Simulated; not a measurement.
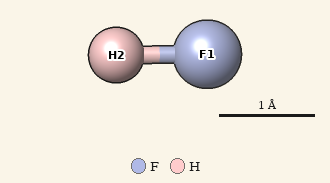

Figure 1. The input geometry (ball-and-stick view, seen on its broad side; atoms are numbered from 1 in the order of the input). Bond lengths as drawn: F–H 0.97 Å.

# Geometry relaxation of HF

- system: HF
- method: RKS PBE0-D4/def2-TZVP

Figures and captions count atoms from 1; the log counts them from 0 in places.

Input
```yaml
crystal:
  periodic: [false, false, false]
  atoms:
    - {symbol: F, position_ang: [-0.717592, -1.217377, -1.856137]}
    - {symbol: H, position_ang: [0.090385, -0.902771, -1.429430]}
basis:
  gaussian: {orbitals: def2-TZVP}
hamiltonian: {xc: pbe0, dispersion: d4}
relax: {f_tol: 0.005, max_steps: 200}
```

Run on 4 threads of Arm Neoverse V1, 23 GiB of memory available, shared host.

Command:
```bash
dft run in.yaml --threads 4 --pin off --events-out ev --progress --plain --max-ram 9574MiB
```

The program's output
```
Functional definition: PBE0
  name "PBE0"
  cite "Adamo & Barone, J. Chem. Phys. 110, 6158 (1999) doi:10.1063/1.478522"
  cite "Perdew, Burke & Ernzerhof, Phys. Rev. Lett. 77, 3865 (1996) doi:10.1103/PhysRevLett.77.3865"
  parent pbe
  parameter a = 0.25
  parameter kappa = 0.804
  parameter beta = 0.06672455060314922
  exchange = (1 - a)*pbe_x(kappa = kappa, mu = beta*pi^2/3) + a*exact_x
  correlation = pbe_c(beta = beta)
200 factors; their error is unknown
mean field evaluation 1: about -2730.3495 eV, gradient 3.1e1 eV
mean field evaluation 2: about -2728.8917 eV, gradient 4.7e1 eV
mean field evaluation 4: about -2731.7308 eV, gradient 1.5e-1 eV
mean field evaluation 8: about -2731.7433 eV, gradient 1.4e-3 eV
mean field -2731.74332166 eV, -100.3897154287 hartree, gradient 7.0e-6 eV, S^2 0.000000; 0 other end points of the search recorded, 0 dependent functions left out
the calculation of the forces begins
reference -2731.74333071 eV, -100.3897157613 hartree; 5, 5 occupied and 32, 32 virtual orbitals, 200 factors
relax step   1: F+E_penalty+E_count = -2731.74485010 eV  Δ(F+E_penalty+E_count) = +0.000e0 eV  max|allowed force component| = 1.994e0 eV/Å  Δτ_max = 0.0000 Å  (21 SCF iters, accepted)
these checks for a lower state are left out or cut short: starts, cluster_reference, orbital_swaps, neighbouring_geometries, increment
200 factors; their error is unknown
mean field evaluation 16: about -2731.7983 eV, gradient 1.9e-1 eV
mean field -2731.79832200 eV, -100.3917366541 hartree, gradient 2.5e-5 eV, S^2 0.000000; 0 other end points of the search recorded, 0 dependent functions left out
the calculation of the forces begins
reference -2731.79833059 eV, -100.3917369699 hartree; 5, 5 occupied and 32, 32 virtual orbitals, 200 factors
relax step   2: F+E_penalty+E_count = -2731.79983879 eV  Δ(F+E_penalty+E_count) = -5.499e-2 eV  max|allowed force component| = 5.216e-1 eV/Å  Δτ_max = 0.0178 Å  (24 SCF iters, accepted)
these checks for a lower state are left out or cut short: starts, cluster_reference, orbital_swaps, neighbouring_geometries, increment
200 factors; their error is unknown
mean field -2731.80164375 eV, -100.3918587262 hartree, gradient 2.5e-5 eV, S^2 0.000000; 0 other end points of the search recorded, 0 dependent functions left out
the calculation of the forces begins
reference -2731.80165217 eV, -100.3918590355 hartree; 5, 5 occupied and 32, 32 virtual orbitals, 200 factors
relax step   3: F+E_penalty+E_count = -2731.80315660 eV  Δ(F+E_penalty+E_count) = -3.318e-3 eV  max|allowed force component| = 6.958e-2 eV/Å  Δτ_max = 0.0060 Å  (25 SCF iters, accepted)
these checks for a lower state are left out or cut short: starts, cluster_reference, orbital_swaps, neighbouring_geometries, increment
200 factors; their error is unknown
mean field evaluation 32: about -2731.8017 eV, gradient 1.9e-1 eV
mean field -2731.80169384 eV, -100.3918605668 hartree, gradient 2.5e-5 eV, S^2 0.000000; 0 other end points of the search recorded, 0 dependent functions left out
the calculation of the forces begins
reference -2731.80170228 eV, -100.3918608771 hartree; 5, 5 occupied and 32, 32 virtual orbitals, 200 factors
relax step   4: F+E_penalty+E_count = -2731.80320728 eV  Δ(F+E_penalty+E_count) = -5.068e-5 eV  max|allowed force component| = 2.251e-2 eV/Å  Δτ_max = 0.0009 Å  (25 SCF iters, accepted)
these checks for a lower state are left out or cut short: starts, cluster_reference, orbital_swaps, neighbouring_geometries, increment
200 factors; their error is unknown
mean field -2731.80169997 eV, -100.3918607921 hartree, gradient 2.5e-5 eV, S^2 0.000000; 0 other end points of the search recorded, 0 dependent functions left out
the calculation of the forces begins
reference -2731.80170840 eV, -100.3918611022 hartree; 5, 5 occupied and 32, 32 virtual orbitals, 200 factors
relax step   5: F+E_penalty+E_count = -2731.80321326 eV  Δ(F+E_penalty+E_count) = -5.985e-6 eV  max|allowed force component| = 6.084e-5 eV/Å  Δτ_max = 0.0002 Å  (25 SCF iters, accepted)
200 factors; their error is unknown
mean field evaluation 64: about -2731.8017 eV, gradient 6.9e-6 eV
```

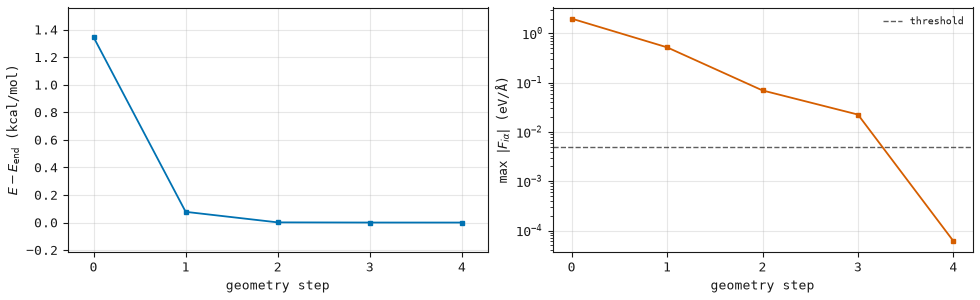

Figure 2. Progress of the relaxation, step by step (the first geometry is step 0 here and step 1 in the log).

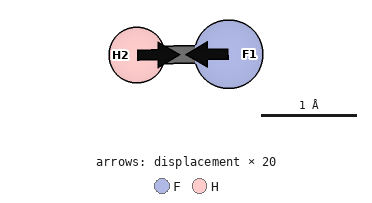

Figure 3. The starting structure with the displacements as black arrows, magnified 20 times (ball-and-stick view, seen at a tilt). The two geometries are laid on each other by the best rigid fit. The largest moves after the best rigid fit, 0.023 Å, are those of F1 and H2. Largest moves by element: H 0.023 Å, F 0.023 Å. Among the contacts that change: F1–H2 0.966 → 0.920 Å. After 4 geometry steps the energy has fallen by 1.35 kcal/mol. Largest force component: 2 eV/Å at the start, under 0.0001 eV/Å at the end. (Atoms are counted from 1 in the order of the input.)

```
mean field -2731.80169997 eV, -100.3918607921 hartree, gradient 2.5e-5 eV, S^2 0.000000; 1 other end points of the search recorded, 0 dependent functions left out
the calculation of the forces begins
reference -2731.80170840 eV, -100.3918611022 hartree; 5, 5 occupied and 32, 32 virtual orbitals, 200 factors
Total energy: -2731.80322170 eV, -100.3919167147 hartree
Atom 0 at    -0.698228    -1.209837    -1.845910 Å, force     0.000061     0.000024     0.000032 eV/Å
Atom 1 at     0.071021    -0.910311    -1.439657 Å, force    -0.000061    -0.000024    -0.000032 eV/Å
Dipole moment:     0.335125     0.130489     0.176986 e Å
```

Trajectory as extended XYZ (Å, eV, eV/Å), 5 frames, from step=1 to step=5
```
2
Properties=species:S:1:pos:R:3:forces:R:3 step=1 energy=-2731.74485
F    -0.7176   -1.2174   -1.8561    1.9935   0.7762   1.0528
H     0.0904   -0.9028   -1.4294   -1.9935  -0.7762  -1.0528
2
Properties=species:S:1:pos:R:3:forces:R:3 step=2 energy=-2731.79984
F    -0.7027   -1.2116   -1.8483    0.5216   0.2031   0.2755
H     0.0755   -0.9086   -1.4373   -0.5216  -0.2031  -0.2755
2
Properties=species:S:1:pos:R:3:forces:R:3 step=3 energy=-2731.80316
F    -0.6977   -1.2096   -1.8456   -0.0696  -0.0271  -0.0367
H     0.0704   -0.9105   -1.4400    0.0696   0.0271   0.0367
2
Properties=species:S:1:pos:R:3:forces:R:3 step=4 energy=-2731.80321
F    -0.6984   -1.2099   -1.8460    0.0225   0.0088   0.0119
H     0.0712   -0.9102   -1.4396   -0.0225  -0.0088  -0.0119
2
Properties=species:S:1:pos:R:3:forces:R:3 step=5 energy=-2731.80321
F    -0.6982   -1.2098   -1.8459    0.0001   0.0000   0.0000
H     0.0710   -0.9103   -1.4397   -0.0001   0.0000   0.0000
```

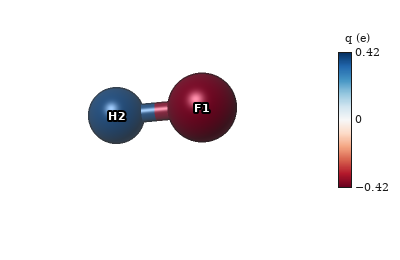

Figure 4. Mulliken charges, as the colour of each atom (ball-and-stick view, seen at a tilt; atoms are numbered from 1 in the order of the input). By element: F −0.40 and H +0.40 e.

Summary

```csv
quantity,value
outcome,converged
total energy,−2731.8032 eV
mean-field energy,−2731.8017 eV
dispersion energy,−0.0015 eV
SCF solution under orbital rotations,stable
largest force (length of the vector) at the end,under 0.001 eV/Å
dipole moment,1.93 D
wall time,0.71 s (CPU time 1.7 s)
peak memory,0.52 GiB
```
